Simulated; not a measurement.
# CdSe (F-43m): how G0W0 depends on its starting point

Aim: G0W0 for CdSe (F-43m) on several starting functionals, at one mesh, band count and screening cutoff.

Calculated with an electronic-structure code; G0W0 on several functionals, plane waves, PAW.

In doubt: masses and optical values from hybrid runs of this build are listed as unsure (step 4), which bears on the screening that GW takes from such a start.

## Step 1: Starting point

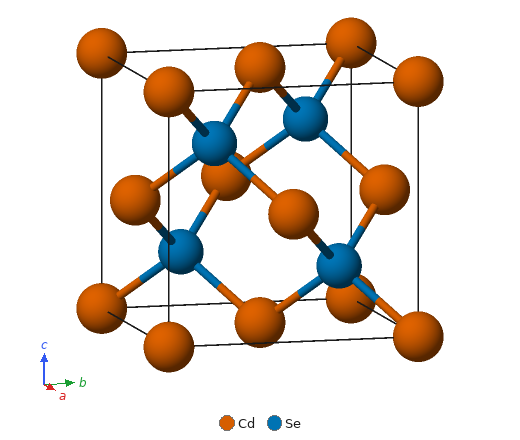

Start, viewed slightly off an axis; cadmium orange, selenium blue. This picture shows the conventional cell, with its axes. Bonds to atoms that aren't drawn are left out. Some periodic images of atoms are drawn too.

Geometry: measured lattice cell, ions relaxed with PBE; the structure entry is the Materials Project's. The runs that relaxed it are not among those shown.

## Step 2: G0W0 on PBE

G0W0 replaces the xc potential by the self-energy, built once from these orbitals. Only a window of levels is corrected, while the sums run over the empty bands that the input names. This step takes PAW set soft_1 files.

This step: G0W0 on PBE, plane waves, PAW; PAW set soft_1.

input.yaml reads:

```yaml
crystal:
  lattice:
    - [0.0, 3.025, 3.025]
    - [3.025, 0.0, 3.025]
    - [3.025, 3.025, 0.0]
  atoms:
    - { symbol: Cd, position: [0.0, 0.0, 0.0] }
    - { symbol: Se, position: [0.75, 0.75, 0.75] }
kpoints:
  mp_grid: { grid: [4, 4, 4] }
hamiltonian:
  xc: pbe
  pseudopotentials: { kind: paw, paw: { folder: soft_1 } }
scf:
  occupations: { method: fixed }
gw:
  n_empty_bands: 165
  ecut_chi: 120
  qp_bands: [v2, c2]
  qp_kpoints: band_edges
  screening: { model: contour_deformation }
```

On the command line:

```bash
dft run input.yaml --threads 3 --pin off --max-ram 92160MiB --backend cuda --events-out ev --progress --plain --runs-dir out --devices 1 --max-vram 13GiB
```

Numbers of over 12 decimals in the logs are rounded to 6 here.

Output:

```text
GPUs: using 1 of 1 available (devices: 1).
Engine: dft, x86_64-unknown-linux-gnu
Pseudopotentials: kind: paw
Pseudopotential: Cd, paw, valence charge 20, recommended cutoff 420 eV (normal), soft_1/Cd.paw
Pseudopotential: Se, paw, valence charge 16, recommended cutoff 420 eV (normal), soft_1/Se.paw
Functional definition: PBE
  parameter kappa = 0.804
  parameter beta = 0.066725
  exchange = pbe_x(kappa = kappa, mu = beta*pi^2/3)
  correlation = pbe_c(beta = beta)
device memory: the entry about to start is reckoned to put 1.0 GiB on a device that reports 49.3 GiB free (of which the cap on the GPU budget leaves the run 13.0 GiB)
GPU FFT provider: cuFFT
GPU libraries: cuBLAS 13.8.2, cuFFT 12.4.0, cuSOLVER 12.3.4
Crystal: 2 atoms, lattice volume = 55.361 Å³
Basis set: ecut = 420 eV, 1067 PW (Γ)
Bands: 22, of which v1, the nominal top of the filled ones, is band 18 counted from 1 (17 counted from 0)
Symmetry: 24 space group operations
Space group: F-43m (ITA 216), of the structure as read, at distance tolerance 3.8e-5 Å
k-points: 8 of 64 (time reversal used)
Non-local potential: Cd, projectors of the file, l = 0: 3, l = 1: 2, l = 2: 2, l = 3: 1
Non-local potential: Se, projectors of the file, l = 0: 2, l = 1: 2, l = 2: 3, l = 3: 1
PAW form: soft (Blöchl's): semilocal exchange-correlation on the pseudo side does not see the compensation charge
PAW one-centre angular grid: Cd, 590 points (default); XC on 64 Gauss nodes
PAW one-centre angular grid: Se, 590 points (default); XC on 64 Gauss nodes
Initial density: superposition of atomic densities (chi_scale 0.1, normalization cell, long waves kept (reshape's long-wave potential 0.00 eV rms))
Initial wavefunctions: pseudopotential atomic-orbital guess
GPU buffer pool allocated for 27000 grid points (all kernels)
GPU transforms: local potential and band sums: pruned to the plane-wave sphere, on 30×30×30
Functional: x = pbe(κ = 0.804, μ = 0.219515), c = pbe(β = 0.066725)
SCF iter   1: F=—  HF=-13725.299343 eV  |F-HF|=—  |Δ(HF+E_count)|=         —  Δρ=5.10e-2  dr2=1.37e0  ethr=3.10e-3  ⟨swp⟩=4.6  Hψ=648  notcnv=0  defer=13
preconditioner: auto → none  [insulator: Δε(μ)=0.324 eV  Ē_g=12.932 eV  n_scr=14 (ndim 8)  ℏωp=21.2 eV  f_vac=0.159  ε∞_Penn≈3.7]
SCF iter   2: F=—  HF=-13724.845638 eV  |F-HF|=—  |Δ(HF+E_count)|=   4.54e-1  Δρ=2.05e-2  dr2=1.82e-1  ethr=3.10e-3  ⟨swp⟩=4.0  Hψ=430  notcnv=0  defer=13
SCF iter   3: F=—  HF=-13724.787621 eV  |F-HF|=—  |Δ(HF+E_count)|=   5.80e-2  Δρ=9.25e-3  dr2=2.61e-2  ethr=5.05e-4  ⟨swp⟩=2.5  Hψ=287  notcnv=0  defer=13
SCF iter   4: F=—  HF=-13724.782760 eV  |F-HF|=—  |Δ(HF+E_count)|=   4.86e-3  Δρ=1.00e-3  dr2=2.72e-4  ethr=7.26e-5  ⟨swp⟩=2.2  Hψ=328  notcnv=0  defer=11
SCF iter   5: F=—  HF=-13724.782889 eV  |F-HF|=—  |Δ(HF+E_count)|=   1.28e-4  Δρ=1.54e-4  dr2=7.58e-6  ethr=7.56e-7  ⟨swp⟩=2.0  Hψ=307  notcnv=0  defer=13
SCF iter   6: F=—  HF=-13724.782900 eV  |F-HF|=—  |Δ(HF+E_count)|=   1.11e-5  Δρ=2.33e-5  dr2=3.31e-7  ethr=2.11e-8  ⟨swp⟩=2.0  Hψ=327  notcnv=0  defer=10
SCF iter   7: F=-13724.782900 eV  HF=-13724.782900 eV  |F-HF|=4.78e-9  |Δ(HF+E_count)|=   6.30e-8  Δρ=2.77e-6  dr2=3.12e-9  ethr=2.78e-10  ⟨swp⟩=5.1  Hψ=698  notcnv=0
SCF 1 converged in 7 iterations: F = -13724.782900 eV  dr2 = 3.12e-9
  greatest PAW one-centre occupation: 1.000 electrons in one spin orbital (limit 2), on the Cd atom at site 0 (counted from 0), in its partial waves of l = 0
device memory: the entry about to start is reckoned to put 1.6 GiB on a device that reports 49.7 GiB free (of which the cap on the GPU budget leaves the run 13.0 GiB)
NSCF: frozen V_eff on 8 k-points
the band table was solved once the SCF had ended and its energy, with any forces and stress, was formed, with the checks that follow a solve (814 applications of the Hamiltonian). They found nothing against the state; the energy, forces and stress were not computed again (output.eigenvalues in the input reference)
device memory: the entry about to start is reckoned to put 3.8 GiB on a device that reports 49.7 GiB free (of which the cap on the GPU budget leaves the run 13.0 GiB)
NSCF: frozen V_eff on 8 k-points
G₀W₀ screening: q 1/8
[... further progress lines ...]
device memory: the entry about to start is reckoned to put 0.3 GiB on a device that reports 40.7 GiB free (of which the cap on the GPU budget leaves the run 13.0 GiB)
NSCF: frozen V_eff on 1 k-points
SCF converged after 7 iterations
Free energy (F): -13724.782900 eV
Harris-Foulkes:  -13724.782900 eV  (|F-HF|=4.78e-9)
Internal energy: -13724.782900 eV  (E = F + TS)
E sigma→0 (E₀):  -13724.782900 eV
Fermi energy:    7.554551 eV
--- Per-component energies (eV) ---
  E_band       = -888.965941
  E_kinetic    = 552.343448
  E_local      = -6587.689964  (includes V_loc(G=0)·N_el)
  E_nonlocal   = -234.394814
  E_hartree    = 3206.497716
  E_xc         = -242.390904
  E_vxc        = -287.416331  (∫ρ·V_xc dr)
  E_paw        = -6229.079348  (= ΣΔE_a)
  E_vpaw       = -744.805954  (= ΣTr[D̂ρ^β])
  E_aug_tail   = -0.000045  (compensation charges beyond the density's cutoff)
  E_ewald      = -4190.068988
  E_smearing   = -0.000000  (= −TS)
  E_closure    = -0.000000  (closes the sum)
  Σ components = -13724.782900   (vs F -13724.782900, Δ=0.00e0)
--- Band table (eV; the first three rows and the last of 8) ---
  k-point 0: bands = [... 14 lower, -0.0661, 7.5546, 7.5546, 7.5546, 8.1811, 13.4797, 13.4797, 13.4797]
  k-point 1: bands = [... 14 lower, -0.0640, 4.8430, 7.1390, 7.1390, 9.8711, 13.5269, 14.0080, 14.0080]
  k-point 2: bands = [... 14 lower, 0.2434, 3.0669, 6.7812, 6.7812, 9.9559, 13.9950, 13.9950, 14.9943]
  k-point 7: bands = [... 14 lower, 0.4445, 3.4866, 5.2617, 5.2728, 12.6473, 12.7582, 14.0432, 15.1508]
--- G₀W₀: contour deformation, 8 samples at zero and on the imaginary axis and 3 off it, 64 q-points, 165 empty bands' worth ---
  eigenvalues of the whole cell's RPA ε∞ on this k-mesh (on a slab, of 1 + 4πα/V) = 37.5575, 37.5575, 37.5575; static W/v taken at q = 0 is 0.026626
  bands read: the sum over 183 bands ends inside a degenerate multiplet in 4 slots, whose members it reads at an even weight; the widest, k=0: bands 183 to 185 (counted from 1) at 1/3 each
  gw.qp_kpoints: band_edges: 5 of 8 stored k-points solved, in 1 pass; an edge of the gap read off the rows below is read off those points alone
    valence top: of the k-points left out ik 5 came nearest to being solved in a further pass, in band 18 (counted from 1, as in the quasiparticle table): it holds the edge there only if its correction is more favourable than any solved in that band by at least 0.798 eV; those differ by 0.125 eV
    conduction bottom: of the k-points left out ik 4 came nearest to being solved in a further pass, in band 19 (counted from 1, as in the quasiparticle table): it holds the edge there only if its correction is more favourable than any solved in that band by at least 2.906 eV; those differ by 0.234 eV
  `?` marks the rows in doubt; gw_qp.tsv's column doubts and the gw_qp event give each row's grounds
    ik  band        ε_KS         Σx   Σc(E_QP)       V_xc       Z   E_QP_lin       E_QP  E_QP is
     0    17      7.5546   -20.1402     2.1027   -17.5216  0.7175     7.0139     7.0387  root
     0    18      7.5546   -20.1402     2.1027   -17.5216  0.7175     7.0139     7.0387  root
     0    19      8.1811    -8.9327    -3.7765   -12.7715  0.7460     8.2437     8.2434  root
     0    20     13.4797    -6.6315    -4.4582   -11.2093  0.7285    13.6002    13.5993  root
     1    17      7.1390   -19.4908     2.1847   -16.7577  0.7149     6.5606     6.5907  root
     1    18      7.1390   -19.4908     2.1847   -16.7577  0.7149     6.5606     6.5907  root
     1    19      9.8711    -8.8856    -3.9430   -12.9321  0.7391     9.9752     9.9746  root
     1    20     13.5269    -7.3359    -4.4780   -11.8829  0.7205    13.5961    13.5958  root
     2    17      6.7812   -18.9860     2.2811   -16.1297  0.7117     6.1706     6.2060  root
     2    18      6.7812   -18.9860     2.2811   -16.1297  0.7117     6.1706     6.2060  root
     2    19      9.9559    -8.2728    -4.0443   -12.4356  0.7429    10.0752    10.0744  root
     2    20     13.9950    -6.6933    -4.4620   -11.2491  0.7244    14.0893    14.0888  root
     3    17      6.4883   -18.5666     2.3296   -15.6477  0.7091     5.8598     5.8990  root
     3    18      6.4883   -18.5666     2.3296   -15.6477  0.7091     5.8598     5.8990  root
     3    19     10.8801    -9.1805    -3.9945   -13.2694  0.7322    10.9750    10.9745  root
     3    20     11.7530    -6.9117    -4.1647   -11.1424  0.7397    11.8191    11.8189  root
     6    17      5.6451   -17.4452     2.5670   -14.2375  0.6985     4.9589     5.0043  root ?
     6    18      5.6451   -17.4452     2.5670   -14.2375  0.6985     4.9589     5.0043  root ?
     6    19     10.6548    -6.2623    -3.7288    -9.8753  0.7496    10.5398    10.5390  root
     6    20     11.3235    -8.6331    -4.1151   -12.8866  0.7367    11.4631    11.4618  root
```

Elapsed: 10 s, on 1 × NVIDIA H100 80GB HBM3 (shared by 6 runs) with 3 threads of AMD EPYC 7R13 (Zen 3), shared host; peak memory 1.1 GiB; 8.6 s of CPU time.

The column dr2 measures how far the density is from self-consistency, as an energy; F and HF (Harris–Foulkes) agree once it is small.

This step gave:

```
bands summed                                 : 183
RPA ε∞ on this mesh (eigenvalues)            : 37.56, 37.56, 37.56
plane waves in the screening matrix          : 169
q-points in the mesh                         : 64
G0W0 gap on the mesh                         : 1.205 eV
k of the valence top                         : 0, 0, 0
k of the conduction bottom                   : 0, 0, 0
starting gap on the mesh                     : 0.6266 eV
Z at the valence top                         : 0.7175
Z at the conduction bottom                   : 0.7460
least direct G0W0 gap on the computed points : 1.205 eV
```

The gap on the mesh goes from 0.63 eV to 1.20 eV, a correction of +0.58 eV. Between the two edge states, bare exchange in place of the xc potential would open the gap by 6.46 eV, and correlation takes back 5.88 eV.

## Step 3: G0W0 on r2SCAN

The same correction from a different start measures what one shot leaves open.

This step: G0W0 on r2SCAN, plane waves, PAW; PAW set soft_1.

input.yaml, as its differences from that of step 2:

```diff
@@ -11,3 +11,3 @@
 hamiltonian:
-  xc: pbe
+  xc: r2scan
   pseudopotentials: { kind: paw, paw: { folder: soft_1 } }
```

Output:

```text
GPUs: using 1 of 1 available (devices: 1).
[...]
GPU FFT provider: cuFFT
GPU libraries: cuBLAS 13.8.2, cuFFT 12.4.0, cuSOLVER 12.3.4
Crystal: 2 atoms, lattice volume = 55.361 Å³
Basis set: ecut = 500 eV, 1411 PW (Γ), exchange–correlation on 128×128×128 points (64 copies of the dense FFT grid, shifted against one another)
Bands: 22, of which v1, the nominal top of the filled ones, is band 18 counted from 1 (17 counted from 0)
[... 1 set-up line as in the run before ...]
[...]
k-points: 8 of 64 (time reversal used)
[...]
GPU buffer pool allocated for 32768 grid points (all kernels)
[...]
SCF iter   1: F=—  HF=-13748.222625 eV  |F-HF|=—  |Δ(HF+E_count)|=         —  Δρ=5.20e-2  dr2=1.30e0  dr2_τ=3.28e-3  ethr=3.10e-3  ⟨swp⟩=4.6  Hψ=653  notcnv=0  defer=14
[...]
SCF iter   8: F=-13747.852976 eV  HF=-13747.852976 eV  |F-HF|=3.20e-10  |Δ(HF+E_count)|=   6.96e-8  Δρ=1.01e-6  dr2=1.91e-10  dr2_τ=4.34e-11  ethr=2.67e-10  ⟨swp⟩=3.9  Hψ=520  notcnv=0
SCF 1 converged in 8 iterations: F = -13747.852976 eV  dr2 = 1.91e-10
[...]
NSCF: frozen V_eff on 8 k-points
[...]
G₀W₀ screening: q 1/8
[... further progress lines ...]
[...]
SCF converged after 8 iterations
Free energy (F): -13747.852976 eV
[...]
Internal energy: -13747.852976 eV  (E = F + TS)
E sigma→0 (E₀):  -13747.852976 eV
Fermi energy:    7.253717 eV
[...]
--- Band table (eV; the first three rows and the last of 8) ---
  k-point 0: bands = [... 14 lower, -0.5991, 7.2537, 7.2537, 7.2537, 8.3662, 13.7221, 13.7221, 13.7221]
  k-point 1: bands = [... 14 lower, -0.5966, 4.5734, 6.8354, 6.8354, 10.0331, 13.6775, 14.2457, 14.2457]
  k-point 2: bands = [... 14 lower, -0.2767, 2.7303, 6.4718, 6.4718, 10.1323, 14.1803, 14.1803, 15.0884]
  k-point 7: bands = [... 14 lower, -0.0692, 3.1957, 4.9145, 4.9450, 12.7546, 12.8465, 14.3351, 15.2775]
[...]
0    17      7.2537   -20.2206     1.9810   -17.8905  0.7455     6.8986     6.9046  root
     0    18      7.2537   -20.2206     1.9810   -17.8905  0.7455     6.8986     6.9046  root
     0    19      8.3662    -8.5997    -3.7399   -12.4066  0.7739     8.4333     8.4331  root
     0    20     13.7221    -6.5695    -4.2872   -10.9557  0.7572    13.8216    13.8211  root
     1    17      6.8354   -19.5859     2.0490   -17.1483  0.7429     6.4390     6.4469  root
     1    18      6.8354   -19.5859     2.0490   -17.1483  0.7429     6.4390     6.4469  root
     1    19     10.0331    -8.6232    -3.8949   -12.6593  0.7674    10.1752    10.1743  root
     1    20     13.6775    -7.1262    -4.3216   -11.5527  0.7502    13.7828    13.7824  root
[...]
6    17      5.3133   -17.5271     2.3750   -14.6570  0.7278     4.8034     4.8183  root
     6    18      5.3133   -17.5271     2.3750   -14.6570  0.7278     4.8034     4.8183  root
     6    19     10.6747    -6.0876    -3.6223    -9.6833  0.7775    10.6481    10.6480  root
     6    20     11.4232    -8.4071    -4.0062   -12.6325  0.7659    11.6446    11.6424  root
```

It took 8.3 s on 1 × NVIDIA H100 80GB HBM3 (shared by 6 runs) with 3 threads; peak memory 1.2 GiB; 9.6 s of CPU time.

This step gave:

* bands summed: 183
* RPA ε∞ on this mesh (eigenvalues): 12.13, 12.13, 12.13
* plane waves in the screening matrix: 169
* q-points in the mesh: 64
* G0W0 gap on the mesh: 1.528 eV
* k of the valence top: 0, 0, 0
* k of the conduction bottom: 0, 0, 0
* starting gap on the mesh: 1.112 eV
* Z at the valence top: 0.7455
* Z at the conduction bottom: 0.7739
* least direct G0W0 gap on the computed points: 1.528 eV

Against the run with 4×4×4 mesh, 165 empty bands, screening to 120 eV, PAW set soft_1 files on PBE, the gap moves by +0.32 eV, while the start moved by +0.49 eV.

## Step 4: G0W0 on HSE06

This step: G0W0 on HSE06, plane waves, PAW; PAW set soft_1.

input.yaml, as its differences from that of step 3:

```diff
@@ -11,3 +11,3 @@
 hamiltonian:
-  xc: r2scan
+  xc: hse06
   pseudopotentials: { kind: paw, paw: { folder: soft_1 } }
```

Output:

```text
GPUs: using 1 of 1 available (devices: 1).
[...]
davidson cushion auto → on  (no smearing: the cushion is to keep the highest requested band from converging to the state above it; pin scf.eigensolver.cushion to override)
[...]
GPU FFT provider: cuFFT
GPU libraries: cuBLAS 13.8.2, cuFFT 12.4.0, cuSOLVER 12.3.4
Crystal: 2 atoms, lattice volume = 55.361 Å³
Basis set: ecut = 420 eV, 1067 PW (Γ)
[...]
1    19     10.2656    -8.3851    -3.7992   -12.2215  0.7954    10.3029    10.3029  root
     1    20     13.9760    -7.0244    -4.1776   -11.1646  0.7780    13.9386    13.9385  root
[...]
6    17      4.9194   -17.3769     2.1535   -14.8909  0.7581     4.5836     4.5870  root
     6    18      4.9194   -17.3769     2.1535   -14.8909  0.7581     4.5836     4.5870  root
     6    19     10.8773    -5.9338    -3.5312    -9.3553  0.8045    10.7678    10.7675  root
     6    20     11.7152    -8.0602    -3.8672   -11.9896  0.7943    11.7775    11.7774  root
[key lines of the parts left out:]
Free energy (F): -13730.160085 eV
Fermi energy:    6.957569 eV
```

It took 25 s on 1 × NVIDIA H100 80GB HBM3 (shared by 6 runs) with 3 threads; peak memory 1.3 GiB; 23 s of CPU time.

This step gave:

* bands summed: 183
* RPA ε∞ on this mesh (eigenvalues): 7.831, 7.831, 7.831
* plane waves in the screening matrix: 169
* G0W0 gap on the mesh: 1.846 eV
* k of the valence top: 0, 0, 0
* k of the conduction bottom: 0, 0, 0
* starting gap on the mesh: 1.601 eV
* least direct G0W0 gap on the computed points: 1.846 eV

Against the run with 4×4×4 mesh, 165 empty bands, screening to 120 eV, PAW set soft_1 files on r2SCAN, the gap moves by +0.32 eV, while the start moved by +0.49 eV.

## Step 5: Side by side

All on the 4×4×4 mesh with 165 empty bands and screening to 120 eV. Times are wall times on 1 × NVIDIA H100 80GB HBM3 (shared by 6 runs) with 3 threads of AMD EPYC 7R13 (Zen 3), shared host, good to a factor of about two.

| start | starting gap (eV) | shift (eV) | G0W0 gap (eV) | RPA ε∞ (harmonic mean) | Z (valence, conduction) | time |
| --- | --- | --- | --- | --- | --- | --- |
| PBE | 0.63 | +0.58 | 1.20 | 37.56 | 0.72, 0.75 | 10 s |
| r2SCAN | 1.11 | +0.42 | 1.53 | 12.13 | 0.75, 0.77 | 8.3 s |
| HSE06 | 1.60 | +0.25 | 1.85 | 7.83 | 0.77, 0.80 | 25 s |

How the two edges are built up, in eV (the quasiparticle level is the starting level plus Σx plus Σc less Vxc):

| run | edge | start | Σx | Σc | Vxc | Z | QP |
| --- | --- | --- | --- | --- | --- | --- | --- |
| PBE | valence top | 7.55 | -20.14 | 2.10 | -17.52 | 0.72 | 7.04 |
| PBE | conduction bottom | 8.18 | -8.93 | -3.78 | -12.77 | 0.75 | 8.24 |
| r2SCAN | valence top | 7.25 | -20.22 | 1.98 | -17.89 | 0.75 | 6.90 |
| r2SCAN | conduction bottom | 8.37 | -8.60 | -3.74 | -12.41 | 0.77 | 8.43 |
| HSE06 | valence top | 6.96 | -19.89 | 1.80 | -17.85 | 0.77 | 6.72 |
| HSE06 | conduction bottom | 8.56 | -8.45 | -3.66 | -12.11 | 0.80 | 8.56 |

For a hybrid start, Vxc holds its share of exact exchange.

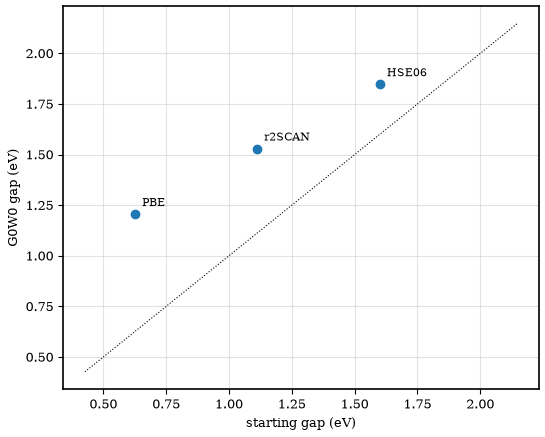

G0W0 gap against starting gap; on the dotted line the correction would vanish.

## Step 6: Results

```yaml
g0w0_pbe: 1.20 eV (start 0.63 eV)
g0w0_r2scan: 1.53 eV (start 1.11 eV)
g0w0_hse06: 1.85 eV (start 1.60 eV)
known_limits: not at the basis limit; mesh may overstate the screening; no spin-orbit coupling; coarse k mesh
```

The starting gaps span 0.97 eV and the G0W0 gaps 0.64 eV. Between PBE and HSE06, 0.64 eV of the 0.97 eV survives, 66 %. HSE06 screens less than PBE (ε∞ 7.83 against 37.56). Of the 0.64 eV by which its G0W0 gap is higher, the correlation part gives +0.42 eV, and exchange with the one-particle terms, which follow the orbitals, +0.22 eV. The smallest correction, +0.25 eV, is on HSE06, the start nearest to reproducing itself. Bands and cutoff are finite, so the gap is not at the basis limit. The miss can reach some tenths of an eV and take either sign; the mesh is an error of its own. The 4×4×4 mesh is coarse for this cell (its supercell is 17 Å along the shortest edge). The RPA ε∞ on it, from the PBE start, is 37.56; such meshes misread the long-range screening, most where the gap is narrow. For the PBE start: The RPA ε∞ on this mesh reaches over 25; with a narrow direct gap a coarse mesh can overstate it, and the correction is then too small. The many-body steps are scalar-relativistic: spin-orbit coupling is not in them.

[Paths, hosts, dates, memory and timing lines, banners, echoed tables and standing remarks are left out of the program output.]

[Logs are printed without paths, hosts, clocks, repeated set-up lines and the standing remarks that a program may print on its own settings, such as how far it seeks lower states.]

[Runs of the session that timed out or met a known fault of the program may be left out.]

[Cells called generated may have been cut or substituted from an entry of the Crystallography Open Database or the Materials Project.]

[Hosts, paths, dates, database ids (printed as entryN), source tags and the programs' standing remarks are cut or masked in the printed files.]
